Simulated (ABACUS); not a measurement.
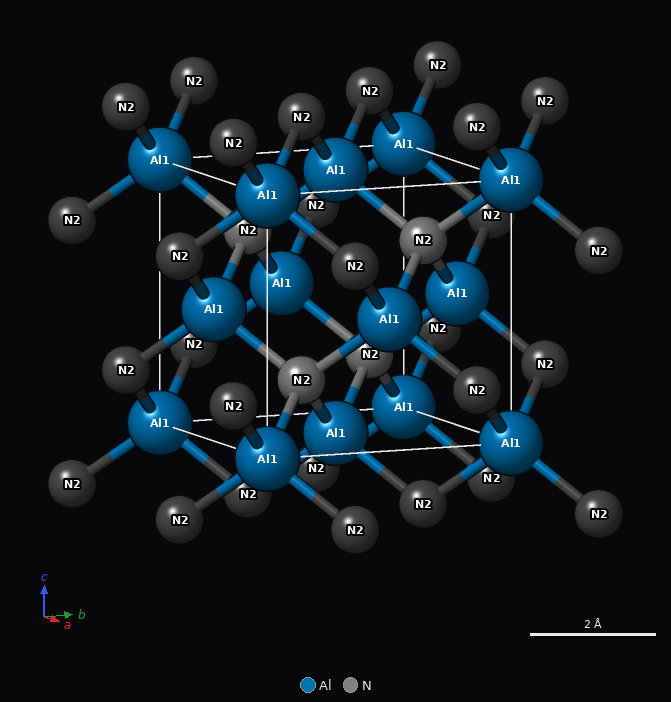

The structure (ball-and-stick view of the cell 4 times as large as that of the calculation, set on its symmetry axes, seen slightly off an axis; neighbours outside the cell are drawn fainter; atoms are numbered from 1 in the order of the input). Near neighbours in the crystal (not all of them lie inside the picture): Al has 4 N at 1.85 Å; N has 4 Al at 1.85 Å.

# Single-point calculation at one volume of an equation of state of AlN (part 1 of 2)

AlN (2 atoms in the cell), computed with Kohn-Sham DFT of a periodic cell, PBE, PseudoDojo NC SR 0.4.1 PBE standard, no spin polarisation (ABACUS 3.10.1).

The structure derives from a Materials Project entry. It belongs to a series of runs on one base structure; here: volume scaled by 0.94.

### Input
```
INPUT_PARAMETERS
suffix              AlN
calculation         scf
basis_type          lcao
pseudo_dir          ./
orbital_dir         ./
symmetry            1
dft_functional      pbe
ecutwfc             100
pseudo_rcut         10
nspin               1
nbands              8
ks_solver           genelpa
smearing_method     fd
smearing_sigma      0.00367493
scf_thr             1e-07
scf_nmax            100
mixing_type         broyden
mixing_beta         0.7
cal_force           1
cal_stress          1
out_mul             1
```

### File STRU
```
ATOMIC_SPECIES
Al 26.9815 Al.upf
N 14.0070 N.upf

NUMERICAL_ORBITAL
Al_confined-atom_8au_2s2p1d.orb
N_confined-atom_6au_2s2p1d.orb

LATTICE_CONSTANT
5.7175218908

LATTICE_VECTORS
0.0000000000 0.7071067812 0.7071067812
0.7071067812 0.0000000000 0.7071067812
0.7071067812 0.7071067812 0.0000000000

ATOMIC_POSITIONS
Cartesian

Al
0.0
1
0.0000000000 0.0000000000 0.0000000000 1 1 1

N
0.0
1
0.3535533906 0.3535533906 0.3535533906 1 1 1
```

### File KPT
```
K_POINTS
0
Gamma
9 9 9 0 0 0
```

Command:
```bash
OMP_NUM_THREADS=1 mpirun -np 4 abacus > log
```

### Log
```
ABACUS v3.10.1

               Atomic-orbital Based Ab-initio Computation at UStc

 ------------------------------------------------------------------------------------

 READING GENERAL INFORMATION
                           global_out_dir = OUT.AlN/
                           global_in_card = INPUT
                               pseudo_dir = ./
                              orbital_dir = ./
                                    DSIZE = 4
                                    GSIZE = 1

 READING UNITCELL INFORMATION
                                    ntype = 2
                  lattice constant (Bohr) = 5.71752
              lattice constant (Angstrom) = 3.02558

 READING ATOM TYPE 1
                               atom label = Al
                      L=0, number of zeta = 2
                      L=1, number of zeta = 2
                      L=2, number of zeta = 1
             number of atom for this type = 1

 READING ATOM TYPE 2
                               atom label = N
                      L=0, number of zeta = 2
                      L=1, number of zeta = 2
                      L=2, number of zeta = 1
             number of atom for this type = 1

                        TOTAL ATOM NUMBER = 2
CARTESIAN COORDINATES ( UNIT =       5.717521890800 Bohr ).
    atom                   x                   y                   z     mag                  vx                  vy                  vz
tauc_Al1            0.0000000000        0.0000000000        0.0000000000  0.0000        0.0000000000        0.0000000000        0.0000000000
tauc_N1            0.3535533906        0.3535533906        0.3535533906  0.0000        0.0000000000        0.0000000000        0.0000000000

                          Volume (Bohr^3) = 132.163
                             Volume (A^3) = 19.5845

 Lattice vectors: (Cartesian coordinate: in unit of a_0)
                   +0           +0.707107           +0.707107
            +0.707107                  +0           +0.707107
            +0.707107           +0.707107                  +0
 Reciprocal vectors: (Cartesian coordinate: in unit of 2 pi/a_0)
            -0.707107           +0.707107           +0.707107
            +0.707107           -0.707107           +0.707107
            +0.707107           +0.707107           -0.707107
 The esolver type has been set to : ksdft_lcao

                PAO radial cut off (Bohr) = 10

 Read in pseudopotential file is Al.upf
                     pseudopotential type = NC
          exchange-correlation functional = PBE
                 nonlocal core correction = 1
                        valence electrons = 3
                                     lmax = 2
                           number of zeta = 2
                     number of projectors = 6
                           L of projector = 0
                           L of projector = 0
                           L of projector = 1
                           L of projector = 1
                           L of projector = 2
                           L of projector = 2
                PAO radial cut off (Bohr) = 10

 Read in pseudopotential file is N.upf
                     pseudopotential type = NC
          exchange-correlation functional = PBE
                 nonlocal core correction = 1
                        valence electrons = 5
                                     lmax = 1
                           number of zeta = 2
                     number of projectors = 4
                           L of projector = 0
                           L of projector = 0
                           L of projector = 1
                           L of projector = 1
     initial pseudo atomic orbital number = 8

 SETUP THE ELECTRONS NUMBER
            electron number of element Al = 3
      total electron number of element Al = 3
             electron number of element N = 5
       total electron number of element N = 5
            AUTOSET number of electrons:  = 8
                           occupied bands = 4
                                   NLOCAL = 26
                                   NBANDS = 8
                                   NBANDS = 8
                                   NLOCAL = 26

 SETUP THE PLANE WAVE BASIS
 energy cutoff for charge/potential (unit:Ry) = 400
            fft grid for charge/potential = [ 40, 40, 40 ]
                        fft grid division = [ 5, 5, 5 ]
        big fft grid for charge/potential = [ 8, 8, 8 ]
                                     nbxx = 128
                                     nrxx = 16000

 SETUP PLANE WAVES FOR CHARGE/POTENTIAL
                    number of plane waves = 17933
                         number of sticks = 913

 PARALLEL PW FOR CHARGE/POTENTIAL
     PROC   COLUMNS(POT)             PW
        1            228           4483
        2            228           4484
        3            229           4484
        4            228           4482
 --------------- sum -------------------
        4            913          17933
                            number of |g| = 220
                                  max |g| = 330
                                  min |g| = 1.5

----------- Double Check Mixing Parameters Begin ------------
mixing_type: broyden
mixing_beta: 0.7
mixing_gg0: 1
mixing_gg0_min: 0.1
mixing_ndim: 8
----------- Double Check Mixing Parameters End ------------

 LATTICE VECTORS: (CARTESIAN COORDINATE: IN UNIT OF A0)
                   +0           +0.707107           +0.707107
            +0.707107                  +0           +0.707107
            +0.707107           +0.707107                  +0
                       right hand lattice = 1
                                   NORM_A = 1
                                   NORM_B = 1
                                   NORM_C = 1
                           ALPHA (DEGREE) = 60
                           BETA  (DEGREE) = 60
                           GAMMA (DEGREE) = 60

 The lattice vectors have been changed (STRU_SIMPLE.cif)

(for optimal symmetric configuration:)
                             BRAVAIS TYPE = 3
                     BRAVAIS LATTICE NAME = 03. Cubic F (face-centered)
                                    ibrav = 3
                                    IBRAV = 3
                                  BRAVAIS = FACE CENTERED CUBIC
                       LATTICE CONSTANT A = 1.41421
Original cell was already a primitive cell.
                        ROTATION MATRICES = 48
              PURE POINT GROUP OPERATIONS = 24
                   SPACE GROUP OPERATIONS = 24
                                       C2 = 3
                                       C3 = 8
                                       C4 = 0
                                       C6 = 0
                                       S1 = 6
                                       S3 = 0
                                       S4 = 6
                                       S6 = 0
                              POINT GROUP = T_d
                                       C2 = 3
                                       C3 = 8
                                       C4 = 0
                                       C6 = 0
                                       S1 = 6
                                       S3 = 0
                                       S4 = 6
                                       S6 = 0
               POINT GROUP IN SPACE GROUP = T_d

 SETUP K-POINTS
                                    nspin = 1
                   Input type of k points = Monkhorst-Pack(Gamma)
                                   nkstot = 729
                       right hand lattice = 1
(for reciprocal lattice: )
                             BRAVAIS TYPE = 2
                     BRAVAIS LATTICE NAME = 02. Cubic I (body-centered)
                                    ibrav = 2
                       right hand lattice = 1
(for k-lattice: )
                             BRAVAIS TYPE = 2
                     BRAVAIS LATTICE NAME = 02. Cubic I (body-centered)
                                    ibrav = 2
                       right hand lattice = 1
                        ROTATION MATRICES = 48
                               nkstot_ibz = 35
K-POINTS REDUCTION ACCORDING TO SYMMETRY
     IBZ    DIRECT_X    DIRECT_Y    DIRECT_Z  WEIGHT  ibz2bz
       1  0.00000000  0.00000000  0.00000000  0.0014       0
       2  0.11111111  0.11111111  0.11111111  0.0110       1
       3  0.22222222  0.22222222  0.22222222  0.0110       2
       4  0.33333333  0.33333333  0.33333333  0.0110       3
       5  0.44444444  0.44444444  0.44444444  0.0110       4
       6  0.11111111  0.11111111  0.00000000  0.0082      10
       7  0.22222222  0.22222222  0.11111111  0.0329      11
       8  0.33333333  0.33333333  0.22222222  0.0329      12
       9  0.44444444  0.44444444  0.33333333  0.0329      13
      10 -0.44444444  0.44444444  0.44444444  0.0329      14
      11  0.44444444  0.33333333  0.33333333  0.0329      15
      12  0.22222222  0.22222222  0.33333333  0.0329      16
      13  0.22222222  0.11111111  0.11111111  0.0165      17
      14  0.22222222  0.22222222  0.00000000  0.0082      20
      15  0.33333333  0.11111111  0.33333333  0.0329      21
      16  0.44444444  0.44444444  0.22222222  0.0329      22
      17 -0.33333333  0.44444444  0.44444444  0.0329      23
      18 -0.44444444  0.33333333  0.33333333  0.0329      24
      19  0.44444444  0.22222222  0.22222222  0.0165      25
      20  0.33333333  0.33333333  0.00000000  0.0082      30
      21  0.44444444  0.44444444  0.11111111  0.0329      31
      22 -0.22222222  0.44444444  0.44444444  0.0329      32
      23 -0.33333333  0.33333333  0.33333333  0.0165      33
      24  0.44444444  0.44444444  0.00000000  0.0082      40
      25 -0.11111111  0.44444444  0.44444444  0.0165      41
      26  0.33333333  0.11111111  0.22222222  0.0329     102
      27  0.44444444  0.33333333  0.22222222  0.0658     103
      28 -0.44444444  0.44444444  0.33333333  0.0658     104
      29  0.44444444  0.33333333  0.11111111  0.0329     112
      30 -0.44444444  0.44444444  0.22222222  0.0658     113
[... 5 further k points ...]

                               nkstot now = 35
[... K-POINTS DIRECT COORDINATES: 35 rows ...]

           k-point number in this process = 35
       minimum distributed K point number = 35
[... stars of the k points ...]

[... K-POINTS CARTESIAN COORDINATES: 35 rows ...]

[... K-POINTS DIRECT COORDINATES: 35 rows ...]

 SETUP PLANE WAVES FOR WAVE FUNCTIONS
     energy cutoff for wavefunc (unit:Ry) = 100
              fft grid for wave functions = [ 40, 40, 40 ]
                    number of plane waves = 3119
                         number of sticks = 283

 PARALLEL PW FOR WAVE FUNCTIONS
     PROC   COLUMNS(POT)             PW
        1             70            779
        2             71            780
        3             71            780
        4             71            780
 --------------- sum -------------------
        4            283           3119

 SET NONLOCAL PSEUDOPOTENTIAL PROJECTORS
 SET NONLOCAL PSEUDOPOTENTIAL PROJECTORS
 max number of nonlocal projetors among all species is 6

 -------------------------------------------
 SELF-CONSISTENT
 -------------------------------------------

 SETUP SEARCHING RADIUS FOR PROGRAM TO SEARCH ADJACENT ATOMS
                  longest orb rcut (Bohr) = 8
   longest nonlocal projector rcut (Bohr) = 1.78
                     search radius (Bohr) = 19.6
              searching radius is (Bohr)) = 19.6
         searching radius unit is (Bohr)) = 5.72
                         PeriodicBoundary = 1
                        Radius(unit:lat0) = 3.42
                                   glayer = [ 6, 6, 6 ]
                             glayer_minus = [ 5, 5, 5 ]

Find the coordinate range of the input atom(unit:lat0).
                                  min_tau = [ -7.07, -7.07, -7.07 ]
                                  max_tau = [ 7.42, 7.42, 7.42 ]
                                BoxNumber = [ 11, 11, 11 ]

 SETUP EXTENDED REAL SPACE GRID FOR GRID INTEGRATION
                          real space grid = [ 40, 40, 40 ]
                 big cell numbers in grid = [ 8, 8, 8 ]
             meshcell numbers in big cell = [ 5, 5, 5 ]
                        extended fft grid = [ 14, 14, 14 ]
                dimension of extened grid = [ 37, 37, 37 ]
                            UnitCellTotal = 125
              Atom number in sub-FFT-grid = 2
    Local orbitals number in sub-FFT-grid = 26
                                ParaV.nnr = 19077
                                 init_chg = atomic

 LCAO ALGORITHM --------------- ION=   1  ELEC=   1--------------------------------

 Density error is 0.286716072773
----------------------------------------------------------
     Energy           Rydberg                 eV
----------------------------------------------------------
 E_KohnSham     -25.3241663641       -344.5529596513
 E_Harris       -22.9762655664       -312.6081304643
 E_Fermi        0.4843944445         6.5905245253
----------------------------------------------------------

 LCAO ALGORITHM --------------- ION=   1  ELEC=   2--------------------------------

 Density error is 0.15686132163
----------------------------------------------------------
     Energy           Rydberg                 eV
```
